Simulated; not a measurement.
# SnAu: a trial structure relaxed

Aim: relax SnAu from this start, structure listed in a database for this formula (P6_3/mmc, No. 194), and see where it ends.

Program: an electronic-structure code. Level of theory: DFT r2SCAN, scalar-relativistic, plane waves, PAW. These are calculated values, not measurements.

### 1 The structure to begin with

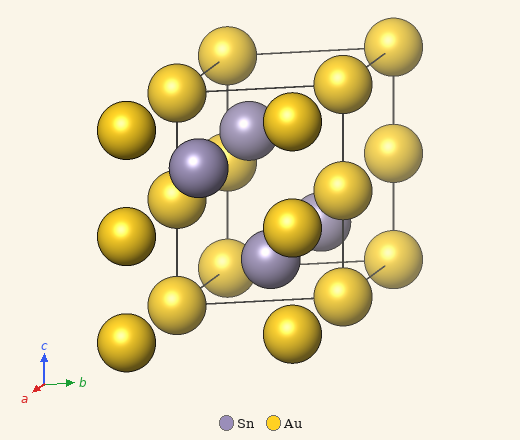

The starting structure, seen slightly off an axis (tin purple, gold amber). 2×1×1 cells are drawn. Atoms on the faces are drawn again on the opposite ones.

Coordinates:

```
CELL_PARAMETERS angstrom
4.36103 0.00000 0.00000
-2.18051 3.77676 0.00000
0.00000 0.00000 5.59400
ATOMIC_POSITIONS crystal
Sn 0.66667 0.33333 0.75000
Sn 0.33333 0.66667 0.25000
Au 0.00000 0.00000 0.50000
Au 0.00000 0.00000 0.00000
```

### 2 Quick check of gap, pressure and forces

The input, input.yaml:

```yaml
crystal:
  lattice:
    - [4.3610265769, 0.0, 0.0]
    - [-2.1805132884, 3.7767598022, 0.0]
    - [0.0, 0.0, 5.59400424]
  atoms:
    - { symbol: Sn, position: [0.66666667, 0.33333333, 0.75] }
    - { symbol: Sn, position: [0.33333333, 0.66666667, 0.25] }
    - { symbol: Au, position: [0.0, 0.0, 0.5] }
    - { symbol: Au, position: [0.0, 0.0, 0.0] }
basis:
  ecutwfc: 500
kpoints:
  mp_grid: { grid: [6, 6, 4] }
hamiltonian:
  xc: r2scan
scf:
  occupations: { method: gaussian, width: 0.1 }
  lower_state_search: "off"
output:
  forces: true
  stress: true
  eigenvalues: true
```

Started as:

```console
$ dft run input.yaml --threads 1 --pin off --max-ram 2560MiB --backend cpu --events-out ev --progress --plain --runs-dir out
```

Log:

```text
Warning: RAYON_NUM_THREADS=1 ignored (pool sized by the plan → 1); use --threads N
Engine: dft, x86_64-unknown-linux-gnu
Pseudopotentials: kind: paw
Pseudopotential: Sn, paw, valence charge 14, recommended cutoff 500 eV (meta_gga), Sn.paw
Pseudopotential: Au, paw, valence charge 19, recommended cutoff 500 eV (meta_gga), Au.paw
Functional definition: r2SCAN
  parameter k0 = 0.174
  parameter k1 = 0.065
  parameter a1 = 4.9479
  exchange = r2scan_x(k0 = k0, k1 = k1, a1 = a1)
  correlation = r2scan_c
Crystal: 4 atoms, lattice volume = 92.136 Å³
Basis set: ecut = 500 eV, 2331 PW (Γ), exchange–correlation on 128×128×180 points (64 copies of the dense FFT grid, shifted against one another)
Bands: 40, of which v1, the nominal top of the filled ones, is band 33 counted from 1 (32 counted from 0)
Symmetry: 24 space group operations
Space group: P63/mmc (ITA 194), of the structure as read, at distance tolerance 4.5e-5 Å
k-points: 21 of 144
Non-local potential: Sn, projectors of the file, l = 0: 2, l = 1: 2, l = 2: 2, l = 3: 2
Non-local potential: Au, projectors of the file, l = 0: 3, l = 1: 2, l = 2: 2, l = 3: 1
PAW form: soft (Blöchl's): semilocal exchange-correlation on the pseudo side does not see the compensation charge
PAW frozen core: Sn, regenerated for the run's functional (the file was generated under x = pbe(κ = 0.804, μ = 0.2195149727645171), c = pbe(β = 0.06672455060314922))
PAW frozen core: Au, regenerated for the run's functional (the file was generated under x = pbe(κ = 0.804, μ = 0.2195149727645171), c = pbe(β = 0.06672455060314922))
PAW one-centre angular grid: Sn, 590 points (default); XC on 249 of its mesh's 2787 points in the sphere
PAW one-centre angular grid: Au, 590 points (default); XC on 160 Gauss nodes
Initial density: superposition of atomic densities (neutral atoms: chi_scale 0, normalization atom), corrected by the library's trained network
Initial wavefunctions: pseudopotential atomic-orbital guess
Functional: x = r2scan, c = r2scan; τ floored in thin density (d = 2e-4 eV/Å³)
SCF iter   1: F=-38404.756454 eV  HF=-38404.803808 eV  |F-HF|=4.74e-2  |Δ(HF+E_count)|=         —  Δρ=8.71e-3  dr2=8.55e-2  dr2_τ=2.09e-2  ethr=1.77e-3  ⟨swp⟩=6.7  Hψ=3479  notcnv=0  defer=6
preconditioner: auto → LDOS  [metal: Δε(μ)=0.095 eV  Ē_g=16.329 eV  σ=0.100 eV  W_gap=0.46  n_scr=22 (ndim 8)  ℏωp=27.4 eV  f_vac=0.026  D(μ)=1.53/eV (n_scr^D=8)  β→1.0]
SCF iter   2: F=-38404.764187 eV  HF=-38404.830353 eV  |F-HF|=6.62e-2  |Δ(HF+E_count)|=   2.65e-2  Δρ=9.17e-3  dr2=7.97e-2  dr2_τ=1.32e-2  ethr=1.30e-4  ⟨swp⟩=2.0  Hψ=1859  notcnv=0  defer=44
SCF iter   3: F=-38404.810419 eV  HF=-38404.810290 eV  |F-HF|=1.28e-4  |Δ(HF+E_count)|=   2.01e-2  Δρ=9.14e-4  dr2=5.44e-4  dr2_τ=4.50e-5  ethr=1.21e-4  ⟨swp⟩=2.0  Hψ=1244  notcnv=0  defer=44
SCF iter   4: F=-38404.810549 eV  HF=-38404.810546 eV  |F-HF|=2.70e-6  |Δ(HF+E_count)|=   2.56e-4  Δρ=1.23e-4  dr2=6.45e-6  dr2_τ=1.23e-6  ethr=8.24e-7  ⟨swp⟩=2.0  Hψ=1598  notcnv=0  defer=23
automatic band count: iteration 4 solves 39 bands in place of 40: the levels show a gap, and the empty bands left out lie too high to hold charge; the band table lists the bands solved (type scf.n_extra_bands for more)
SCF iter   5: F=-38404.810549 eV  HF=-38404.810550 eV  |F-HF|=9.71e-7  |Δ(HF+E_count)|=   3.97e-6  Δρ=3.72e-5  dr2=1.36e-6  dr2_τ=2.80e-8  ethr=9.77e-9  ⟨swp⟩=2.2  Hψ=1326  notcnv=0  defer=23
SCF iter   6: F=-38404.810550 eV  HF=-38404.810550 eV  |F-HF|=7.90e-8  |Δ(HF+E_count)|=   2.83e-7  Δρ=9.50e-6  dr2=4.97e-8  dr2_τ=6.77e-9  ethr=1.52e-10  ⟨swp⟩=8.3  Hψ=4213  notcnv=0
SCF 1 converged in 6 iterations: F = -38404.810550 eV  dr2 = 4.97e-8
SCF converged after 6 iterations
Free energy (F): -38404.810550 eV
Harris-Foulkes:  -38404.810550 eV  (|F-HF|=7.90e-8)
Internal energy: -38404.803411 eV  (E = F + TS)
E sigma→0 (E₀):  -38404.806980 eV
Entropy (-TS):   -0.007139 eV (-1.785 meV/atom)
Fermi energy:    13.942524 eV
--- Per-component energies (eV) ---
  E_band       = -828.699581
  E_kinetic    = 1582.272001
  E_local      = -6399.768865  (includes V_loc(G=0)·N_el)
  E_nonlocal   = 82.096760
  E_hartree    = 3076.721974
  E_xc         = -1186.207432
  E_vxc        = -825.016768  (∫ρ·V_xc dr)
  E_paw        = -27780.297026  (= ΣΔE_a)
  E_vpaw       = -1477.859744  (= ΣTr[D̂ρ^β])
  E_aug_tail   = 0.001495  (compensation charges beyond the density's cutoff)
  E_vtau       = 56.136169  (kinetic-family band-sum trace: ∫τ·v_τ [+ j·A + Jᵃ·Aᵃ] dr)
  E_ewald      = -7780.740310
  E_core_change = 1.117992  (= ΣΔE_core)
  E_smearing   = -0.007139  (= −TS)
  E_closure    = -0.000000  (closes the sum)
  Σ components = -38404.810550   (vs F -38404.810550, Δ=0.00e0)
--- Forces (eV/Å), atoms counted from 1 ---
  atom   1  Sn     0.00000000    -0.00000000     0.00000000
  atom   2  Sn     0.00000000     0.00000000     0.00000000
  atom   3  Au     0.00000000     0.00000000     0.00000000
  atom   4  Au     0.00000000    -0.00000000     0.00000000
  max |Σ_I F_I| component: 1.85e-17 eV/Å
--- Stress (GPa, compression-positive) ---
       -0.492042      -0.000000       0.000000
       -0.000000      -0.492042       0.000000
        0.000000       0.000000       0.496818
  P = ⅓ Tr σ = -0.1624 GPa (-1.624 kbar)
--- Band table (eV; the first three rows and the last of 21) ---
  k-point 0: bands = ["-94.5748", "-94.5676", "-45.5161", "-45.4094", "-45.4094", "-45.3931", "-45.3931", "-45.3368", "-8.4793", "-8.4793", "-8.4651", "-8.4651", "-8.4587", "-8.4587", "-8.4394", "-8.4246", "-8.4178", "-8.4178", "2.6902", "7.0648", "7.3180", "7.4786", "7.4786", "7.5084", "8.3204", "8.3204", "8.9668", "8.9668", "9.9191", "9.9191", "12.8642", "14.8101", "14.8101", "17.0538", "17.1117", "17.3287", "17.3287", "18.1713", "20.1336"]
  k-point 1: bands = ["-94.5737", "-94.5686", "-45.4900", "-45.4070", "-45.4070", "-45.3955", "-45.3955", "-45.3633", "-8.4778", "-8.4778", "-8.4675", "-8.4675", "-8.4522", "-8.4522", "-8.4370", "-8.4265", "-8.4235", "-8.4235", "3.0391", "5.5681", "7.4506", "7.6956", "7.6956", "8.4646", "8.4646", "8.7739", "8.7739", "8.8167", "9.5173", "9.5173", "12.7708", "15.4073", "15.4073", "15.9888", "17.1919", "17.1919", "17.8359", "18.3812", "19.9493"]
  k-point 2: bands = ["-94.5712", "-94.5712", "-45.4269", "-45.4269", "-45.4012", "-45.4012", "-45.4012", "-45.4012", "-8.4730", "-8.4730", "-8.4730", "-8.4730", "-8.4376", "-8.4376", "-8.4376", "-8.4376", "-8.4315", "-8.4315", "4.0384", "4.0384", "8.2464", "8.2464", "8.2464", "8.2464", "8.4057", "8.4057", "8.8771", "8.8771", "8.8771", "8.8771", "14.0380", "14.0380", "16.5261", "16.5261", "16.5261", "16.5261", "18.7565", "18.7565", "19.9272"]
  k-point 20: bands = ["-94.5712", "-94.5712", "-45.4268", "-45.4268", "-45.4017", "-45.4017", "-45.4016", "-45.4016", "-8.4600", "-8.4600", "-8.4551", "-8.4551", "-8.4543", "-8.4543", "-8.4522", "-8.4522", "-8.4135", "-8.4135", "5.5730", "5.5730", "8.0171", "8.0171", "8.2356", "8.2356", "8.5336", "8.5336", "8.9631", "8.9631", "9.0304", "9.0304", "10.5030", "10.5030", "11.5829", "11.5829", "19.0339", "19.0339", "20.0412", "20.0412", "21.0635"]
```

It took 13 s on 1 thread of Intel Xeon Platinum 8259CL at 2.50GHz (Skylake/Cascade Lake), shared host; peak memory 0.65 GiB.

Read-out: pressure -0.2 GPa, largest force 0.00 eV/Å, gap on this mesh none (metal). By this gap the next run takes a mesh of 12×12×8.

(Part 1 of 2 ends here.)
